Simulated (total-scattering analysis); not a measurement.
# Thermal motion in the rutile-type solid solution (Ti₀.₉₂,Sn₀.₀₈)O₂

576 atoms of the rutile-type solid solution (Ti₀.₉₂,Sn₀.₀₈)O₂ were heated step by step at zero pressure. The method: classical molecular dynamics, Morse and Coulomb pair potential with partial charges (Pedone, Malavasi, Menziani, Cormack and Segre, J. Phys. Chem. B 110, 11780 (2006)). On the left stands the X-ray G(r) at three temperatures, each an average over 5.2 ps, on the right the mean square displacement along one direction. The run at 2740 K is left out, neither a sound crystal nor a full liquid.

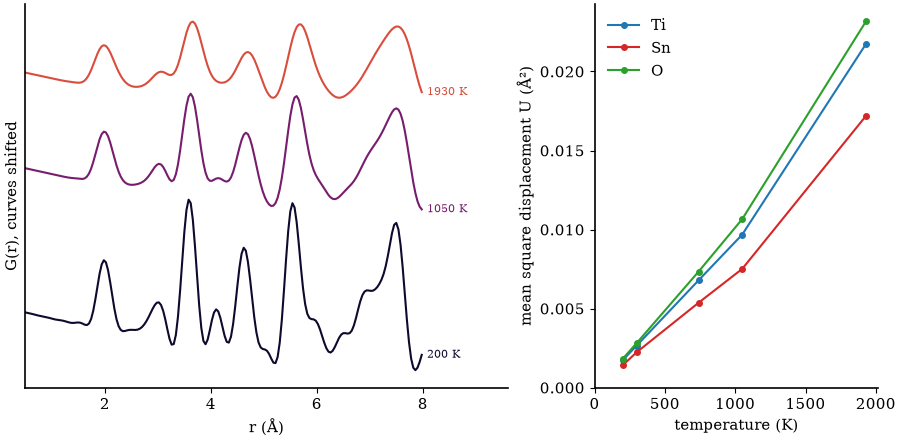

The peaks of G(r) are the distances between atoms; small ripples between them can come from the limited range of Q. Heating makes them wider and lower, since every atom swings further: U of O grows from 0.0018 Å² at 200 K to 0.023 Å² at 1930 K. Over that range T rises 9.7-fold and U between 12.2-fold (Sn) and 12.7-fold (O), more than in proportion, since the vibrations aren't quite harmonic. The motion is classical, so U goes to zero with the temperature; real atoms keep their zero-point motion. None of the runs shown melted in its few picoseconds. A small perfect crystal without a surface can be heated well beyond its melting point before it melts.

Unless a measurement is named, the values are calculated.

Run time: 4.7 min on 1 thread of Intel Xeon Platinum 8259CL at 2.50GHz (Skylake/Cascade Lake), shared host (LAMMPS, dynamics of 58030 steps in all, Ti59Sn5O128, 576 atoms).
